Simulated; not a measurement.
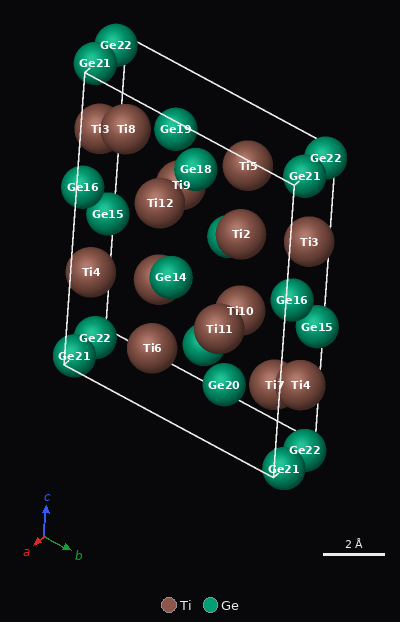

*The structure (spheres-only view of the reduced cell, seen slightly off an axis; atoms are numbered from 1 in the order of the input). An atom can appear more than once, as a periodic image.*

## Run report: Ti6Ge5, band-structure calculation (part 1 of 2)

System: Ti6Ge5 (Ibam, 22 atoms in the cell).
Method: DFT PBEsol, scalar-relativistic, plane waves, PAW, no spin polarisation.

The structure derives from a Materials Project entry. Figures and captions count atoms from 1; the log counts them from 0 in places.

## Input
```yaml
crystal:
  lattice:
    - [9.2652804425, -2.5822077813, 0.0055401422]
    - [9.2652804425, 2.5822077813, 0.0055401422]
    - [-3.350052297, 0.0, 7.1257617855]
  atoms:
    - { symbol: Ti, position: [0.858347567, 0.858347567, 0.9712605608] }
    - { symbol: Ti, position: [0.141652433, 0.141652433, 0.0287394392] }
    - { symbol: Ti, position: [0.6416383898, 0.6416383898, 0.2545562422] }
    - { symbol: Ti, position: [0.3583616102, 0.3583616102, 0.7454437578] }
    - { symbol: Ti, position: [0.5632250965, 0.5632250965, 0.8053782906] }
    - { symbol: Ti, position: [0.4367749035, 0.4367749035, 0.1946217094] }
    - { symbol: Ti, position: [0.9367722237, 0.9367722237, 0.6789196798] }
    - { symbol: Ti, position: [0.0632277763, 0.0632277763, 0.3210803202] }
    - { symbol: Ti, position: [0.4414023801, 0.9413876111, 0.6914008198] }
    - { symbol: Ti, position: [0.0586123889, 0.5585976199, 0.3085991802] }
    - { symbol: Ti, position: [0.5585976199, 0.0586123889, 0.3085991802] }
    - { symbol: Ti, position: [0.9413876111, 0.4414023801, 0.6914008198] }
    - { symbol: Ge, position: [0.7111911554, 0.7111911554, 0.0102148953] }
    - { symbol: Ge, position: [0.2888088446, 0.2888088446, 0.9897851047] }
    - { symbol: Ge, position: [0.7888039276, 0.7888039276, 0.587810471] }
    - { symbol: Ge, position: [0.2111960724, 0.2111960724, 0.412189529] }
    - { symbol: Ge, position: [0.9323014407, 0.9323014407, 0.3347390915] }
    - { symbol: Ge, position: [0.0676985593, 0.0676985593, 0.6652609085] }
    - { symbol: Ge, position: [0.5676973265, 0.5676973265, 0.4701447921] }
    - { symbol: Ge, position: [0.4323026735, 0.4323026735, 0.5298552079] }
    - { symbol: Ge, position: [0.750006979, 0.249993021, 0.0] }
    - { symbol: Ge, position: [0.249993021, 0.750006979, 0.0] }
basis:
  ecutwfc: 420
kpoints:
  mp_grid: { grid: [8, 8, 6] }
  band_path:
    path:
      - [[0.0, 0.0, 0.0], [0.5, 0.5, 0.0], [0.6949156, 0.6949156, -0.38983081]]
      - [[0.3050849, 0.3050849, -0.61016919], [0.0, 0.0, 0.0], [0.27369657, -0.27369657, 0.0]]
      - [[0.72630343, 0.27369657, 0.0], [0.5, 0.5, 0.0]]
      - [[0.0, 0.0, 0.0], [0.50000025, 2.5e-07, -0.5], [0.75000025, 0.25000025, -0.5], [0.5, 0.0, 0.0], [0.0, 0.0, 0.0], [0.50000025, 0.50000025, -0.5], [0.75000025, 0.25000025, -0.5]]
    npoints: 10
hamiltonian:
  xc: pbesol
scf:
  occupations: { method: gaussian, width: 0.1 }
  n_extra_bands: 55
output:
  forces: true
  stress: true
  eigenvalues: true
  populations: true
  dos: { projected: true, de: 0.02, nscf_kmesh: { grid: [12, 12, 9] } }
  bader: false
  write_density: true
  write_potential: true
  elf: true
  volumetric_format: npy
```

Command:
```bash
dft run input.yaml --threads 4 --pin off --max-ram 10240MiB --backend cpu --events-out ev --progress --plain --runs-dir out
```

## Log
```
Warning: at least one further symmetry operation maps every atom of the structure, as the run holds it, onto an atom to within 2.74e-5 (fractional), and is not used: no operation is sought that the atoms, as the run holds them, miss by more than 2.00e-5, twice crystal.symmetry.tolerance (1.0e-5). The run uses 4 unitary operations. The run imposes no operation that its atoms and lattice do not hold. Figures that only the operations left out would make equal are not made equal, and some can differ by far more than the structure misses those operations by: interpolated phonon frequencies and what the tetrahedron methods give by atom among them (crystal.symmetry.tolerance lists what is known). If the more symmetric structure is meant (of a frozen-density pass: in the run whose state it reads), write the positions to more decimals or symmetrise them. If the atoms are displaced on purpose, the operation is rightly left out
scf.n_extra_bands = 55 over 142 filled bands (N_el = 284.0): the run solves 197 bands
Engine: dft, x86_64-unknown-linux-gnu
Pseudopotentials: kind: paw
Pseudopotential: Ti, paw, valence charge 12, recommended cutoff 420 eV (normal), Ti.paw
Pseudopotential: Ge, paw, valence charge 14, recommended cutoff 420 eV (normal), Ge.paw
Functional definition: PBEsol
  exchange = pbesol_x
  correlation = pbesol_c
Crystal: 22 atoms, lattice volume = 341.062 Å³
Basis set: ecut = 420 eV, 6677 PW (Γ), exchange–correlation on 144×144×108 points (8 copies of the dense FFT grid, shifted against one another)
Bands: 197, of which v1, the nominal top of the filled ones, is band 142 counted from 1 (141 counted from 0)
Symmetry: 4 space group operations
Space group: C2/m (ITA 12), of the structure as read, at distance tolerance 7.0e-5 Å
k-points: 114 of 384
Non-local potential: Ti, projectors of the file, l = 0: 3, l = 1: 2, l = 2: 3, l = 3: 1
Non-local potential: Ge, projectors of the file, l = 0: 2, l = 1: 2, l = 2: 3, l = 3: 1
PAW form: soft (Blöchl's): semilocal exchange-correlation on the pseudo side does not see the compensation charge
PAW frozen core: Ti, regenerated for the run's functional, and the local potential with it (the file was generated under x = pbe(κ = 0.804, μ = 0.2195149727645171), c = pbe(β = 0.06672455060314922))
PAW frozen core: Ge, regenerated for the run's functional, and the local potential with it (the file was generated under x = pbe(κ = 0.804, μ = 0.2195149727645171), c = pbe(β = 0.06672455060314922))
PAW one-centre angular grid: Ti, 590 points (default); XC on 64 Gauss nodes
PAW one-centre angular grid: Ge, 590 points (default); XC on 64 Gauss nodes
Initial density: superposition of atomic densities (neutral atoms: chi_scale 0, normalization atom), corrected by the library's trained network
Initial wavefunctions: pseudopotential atomic-orbital guess
Functional: x = pbesol(κ = 0.804, μ = 0.12345679012345678), c = pbesol(β = 0.046)
SCF iter   1: F=—  HF=-72238.389304 eV  |F-HF|=—  |Δ(HF+E_count)|=         —  Δρ=7.45e-3  dr2=2.30e-1  ethr=1.77e-3  ⟨swp⟩=5.0  Hψ=76591  notcnv=0  defer=873
preconditioner: auto → Kerker (q_TF=auto, 2.646 Å⁻¹)  [metal: Δε(μ)=0.001 eV  Ē_g=17.351 eV  σ=0.100 eV  W_gap=0.00  n_scr=98 (ndim 8)  ℏωp=27.6 eV  f_vac=0.000  D(μ)=19.76/eV (n_scr^D=186)]
SCF iter   2: F=—  HF=-72238.355176 eV  |F-HF|=—  |Δ(HF+E_count)|=   3.41e-2  Δρ=3.65e-3  dr2=6.84e-2  ethr=8.08e-5  ⟨swp⟩=2.0  Hψ=26732  notcnv=0  defer=4957
SCF iter   3: F=—  HF=-72238.345448 eV  |F-HF|=—  |Δ(HF+E_count)|=   9.73e-3  Δρ=6.87e-4  dr2=2.42e-3  ethr=2.41e-5  ⟨swp⟩=2.0  Hψ=21528  notcnv=0  defer=4957
SCF iter   4: F=—  HF=-72238.344615 eV  |F-HF|=—  |Δ(HF+E_count)|=   8.34e-4  Δρ=2.95e-4  dr2=4.83e-4  ethr=8.53e-7  ⟨swp⟩=2.0  Hψ=28060  notcnv=0  defer=4957
SCF iter   5: F=—  HF=-72238.344511 eV  |F-HF|=—  |Δ(HF+E_count)|=   1.03e-4  Δρ=8.77e-5  dr2=4.42e-5  ethr=1.70e-7  ⟨swp⟩=2.6  Hψ=32316  notcnv=0  defer=4957
SCF iter   6: F=—  HF=-72238.344582 eV  |F-HF|=—  |Δ(HF+E_count)|=   7.06e-5  Δρ=1.33e-5  dr2=1.21e-6  ethr=1.56e-8  ⟨swp⟩=2.0  Hψ=23230  notcnv=0  defer=5005
SCF iter   7: F=—  HF=-72238.344582 eV  |F-HF|=—  |Δ(HF+E_count)|=   8.25e-8  Δρ=4.88e-6  dr2=1.66e-7  ethr=4.27e-10  ⟨swp⟩=2.0  Hψ=28606  notcnv=0  defer=5024
SCF iter   8: F=-72238.344582 eV  HF=-72238.344582 eV  |F-HF|=4.23e-8  |Δ(HF+E_count)|=   4.76e-8  Δρ=2.12e-6  dr2=2.75e-8  ethr=3.52e-11  ⟨swp⟩=11.9  Hψ=134003  notcnv=0
SCF 1 converged in 8 iterations: F = -72238.344582 eV  dr2 = 2.75e-8
  greatest PAW one-centre occupation: 0.999 electrons in one spin orbital (limit 2), on the Ti atom at site 7 (counted from 0), in its partial waves of l = 0
NSCF: frozen V_eff on 114 k-points
NSCF: frozen V_eff on 355 k-points
SCF converged after 8 iterations
Free energy (F): -72238.344582 eV
Harris-Foulkes:  -72238.344582 eV  (|F-HF|=4.23e-8)
Internal energy: -72238.242713 eV  (E = F + TS)
E sigma→0 (E₀):  -72238.293647 eV
Entropy (-TS):   -0.101869 eV (-4.630 meV/atom)
Fermi energy:    14.399349 eV
--- Per-component energies (eV) ---
  E_band       = -2370.018170
  E_kinetic    = 4420.864771
  E_local      = -29341.073391  (includes V_loc(G=0)·N_el)
  E_nonlocal   = 4319.555743
  E_hartree    = 12778.476891
  E_xc         = -1935.251883
  E_vxc        = -2138.791735  (∫ρ·V_xc dr)
  E_paw        = -32066.356935  (= ΣΔE_a)
  E_vpaw       = -5187.538003  (= ΣTr[D̂ρ^β])
  E_aug_tail   = 0.004412  (compensation charges beyond the density's cutoff)
  E_ewald      = -30425.314295
  E_core_change = 10.851974  (= ΣΔE_core)
  E_smearing   = -0.101869  (= −TS)
  E_closure    = 0.000000  (closes the sum)
  Σ components = -72238.344582   (vs F -72238.344582, Δ=0.00e0)
--- Forces (eV/Å), atoms counted from 1 ---
  atom   1  Ti    -0.00075539     0.00000000     0.00026183
  atom   2  Ti     0.00075539    -0.00000000    -0.00026183
  atom   3  Ti     0.00076853    -0.00000000     0.00090226
  atom   4  Ti    -0.00076853     0.00000000    -0.00090226
  atom   5  Ti    -0.00067244    -0.00000000     0.00116858
  atom   6  Ti     0.00067244     0.00000000    -0.00116858
  atom   7  Ti    -0.00046056    -0.00000000     0.00133467
  atom   8  Ti     0.00046056     0.00000000    -0.00133467
  atom   9  Ti     0.00197151     0.00053030     0.00078181
  atom  10  Ti    -0.00197151     0.00053030    -0.00078181
  atom  11  Ti    -0.00197151    -0.00053030    -0.00078181
  atom  12  Ti     0.00197151    -0.00053030     0.00078181
  atom  13  Ge     0.00124376    -0.00000000     0.00125777
  atom  14  Ge    -0.00124376     0.00000000    -0.00125777
  atom  15  Ge    -0.00192285     0.00000000     0.00022947
  atom  16  Ge     0.00192285    -0.00000000    -0.00022947
  atom  17  Ge     0.00107809     0.00000000     0.00014436
  atom  18  Ge    -0.00107809    -0.00000000    -0.00014436
  atom  19  Ge    -0.00086802     0.00000000    -0.00079107
  atom  20  Ge     0.00086802    -0.00000000     0.00079107
  atom  21  Ge     0.00000000     0.00027035    -0.00000000
  atom  22  Ge     0.00000000    -0.00027035     0.00000000
  max |Σ_I F_I| component: 1.08e-19 eV/Å
--- Stress (GPa, compression-positive) ---
        0.018831       0.000000       0.006071
        0.000000      -0.006654       0.000000
        0.006071       0.000000       0.009624
  P = ⅓ Tr σ = 0.0073 GPa (0.073 kbar)
--- Band table (eV; the first three rows and the last of 114) ---
  k-point 0: bands = ["-42.4774", "-42.4771", "-42.4604", "-42.4604", "-42.0685", "-42.0682", "-42.0604", "-42.0604", "-41.8334", "-41.8332", "-41.6773", "-41.6772", "-18.9063", "-18.9039", "-18.8805", "-18.8801", "-18.8769", "-18.8730", "-18.8368", "-18.8342", "-18.8050", "-18.7980", "-18.7643", "-18.7603", "-18.6458", "-18.6384", "-18.5351", "-18.5171", "-18.5163", "-18.5064", "-18.4888", "-18.4803", "-18.4746", "-18.4711", "-18.4558", "-18.4519", "-18.4192", "-18.4169", "-18.2909", "-18.2886",
      "-18.2673", "-18.2662", "-18.1677", "-18.1662", "-18.1443", "-18.1439", "-17.6127", "-17.6121", "-10.0696", "-9.9408", "-9.9342", "-9.8145", "-9.8099", "-9.8040", "-9.7992", "-9.7905", "-9.7856", "-9.7436", "-9.6625", "-9.6499", "-9.6414", "-9.6242", "-9.6125", "-9.6039", "-9.5959", "-9.5949", "-9.5943", "-9.5911", "-9.5897", "-9.5853", "-9.5800", "-9.5785", "-9.5774", "-9.5762", "-9.5762", "-9.5757", "-9.5744", "-9.5703", "-9.5685", "-9.5641",
      "-9.5621", "-9.5593", "-9.5554", "-9.5478", "-9.5431", "-9.5420", "-9.5385", "-9.5373", "-9.5357", "-9.5310", "-9.5282", "-9.5258", "-9.5239", "-9.5195", "-9.5195", "-9.5168", "-9.5041", "-9.5008", "2.6710", "3.9708", "4.3323", "4.8876", "5.3599", "6.2675", "6.3971", "6.4413", "7.1883", "7.9341", "9.3634", "9.4425", "9.8563", "10.0316", "10.1044", "10.2851", "10.5786", "11.0140", "11.1277", "11.1399", "11.5060", "11.5448",
      "11.5698", "11.8164", "11.8901", "11.9425", "12.0753", "12.3034", "12.3809", "12.3977", "12.6015", "12.7971", "12.8718", "13.0064", "13.1060", "13.1064", "13.3423", "13.4578", "13.5864", "13.5947", "13.6794", "13.9279", "13.9356", "14.1297", "14.3111", "14.4908", "14.6455", "14.7632", "15.1964", "15.2195", "15.2428", "15.4248", "15.5095", "15.6935", "15.7024", "15.7030", "16.0021", "16.0175", "16.1593", "16.2261", "16.2970", "16.3288",
      "16.3857", "16.4252", "16.4698", "16.5201", "16.8706", "16.9062", "16.9280", "17.0040", "17.0747", "17.1372", "17.2216", "17.3152", "17.3910", "17.4263", "17.4318", "17.4829", "17.4855", "17.7883", "17.8130", "17.8310", "18.0036", "18.0751", "18.2465", "18.3480", "18.4171", "18.6164", "18.6437", "18.7868", "19.0288", "19.1147", "19.1844", "19.3856", "19.4586", "19.5249", "20.0631", "20.4752", "20.4803"]
```

Cost: the PBEsol single point behind this (22 atoms in its input) took 11 min of wall time on 4 threads of Intel Xeon Platinum 8259CL (Skylake/Cascade Lake), with a peak memory of 7.8 GiB. The host was shared with other jobs. The program was a development build.
